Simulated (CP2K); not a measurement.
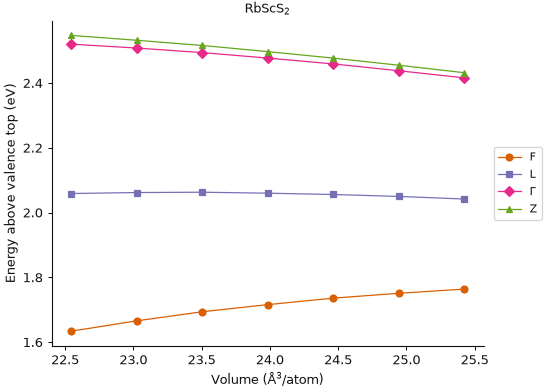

Lowest conduction level at each named k point, counted from the valence-band top at Γ. In reduced coordinates of the cell that was run, F is (0.5, 0.5, 0), L is (0.5, 0, 0) and Z is (0.5, 0.5, 0.5).

System: RbScS$_{2}$, space group R-3m, 4 atoms in the primitive cell. The cell is scaled at fixed shape and fractional positions. At 23.98 Å³/atom, a = 3.830 Å, c = 22.656 Å (hexagonal axes). Computed with CP2K: PBE, POTENTIAL_UZH Rb GTH-PBE-q9, Sc GTH-PBE-q11, S GTH-PBE-q6; TZVP-MOLOPT-PBE-GTH basis, no spin polarisation, no spin-orbit coupling, 8×8×8 k mesh, Fermi-Dirac smearing of 0.05 eV.

How does each level move from 22.54 Å³/atom to 25.42 Å³/atom?

F rises by 0.13 eV, L stays within 0.02 eV, Γ falls by 0.10 eV and Z falls by 0.12 eV.

Which of these conduction levels is lowest, and does that change?

The lowest is the one at F, over the whole range, so among these points the gap stays indirect.

What are the deformation potentials dE/d ln V?

Straight lines against ln V have slopes of +1.1 eV at F, −0.1 eV at L, −0.9 eV at Γ and −1.0 eV at Z.

The values:
```csv
volume,F (eV),L (eV),Γ (eV),Z (eV)
22.54 Å³/atom,1.63,2.06,2.52,2.55
23.02 Å³/atom,1.67,2.06,2.51,2.53
23.50 Å³/atom,1.69,2.06,2.49,2.52
23.98 Å³/atom,1.72,2.06,2.48,2.50
24.46 Å³/atom,1.74,2.06,2.46,2.48
24.94 Å³/atom,1.75,2.05,2.44,2.46
25.42 Å³/atom,1.76,2.04,2.42,2.43
```

The basis of atomic orbitals isn't converged, which shifts gaps and empty levels. LDA, GGA and most meta-GGA functionals understate gaps.

Time and hardware: 7 timed runs behind this (PBE single point; inputs of 4 atoms) took 5.8 to 8.4 min of wall time each (median 6.8 min), on one thread of Arm Neoverse N1. Launch command of the longest: `OMP_NUM_THREADS=1 cp2k.psmp -i rbscs2_eos.inp -o rbscs2_eos.out`. The hosts were shared, so the times are rough.
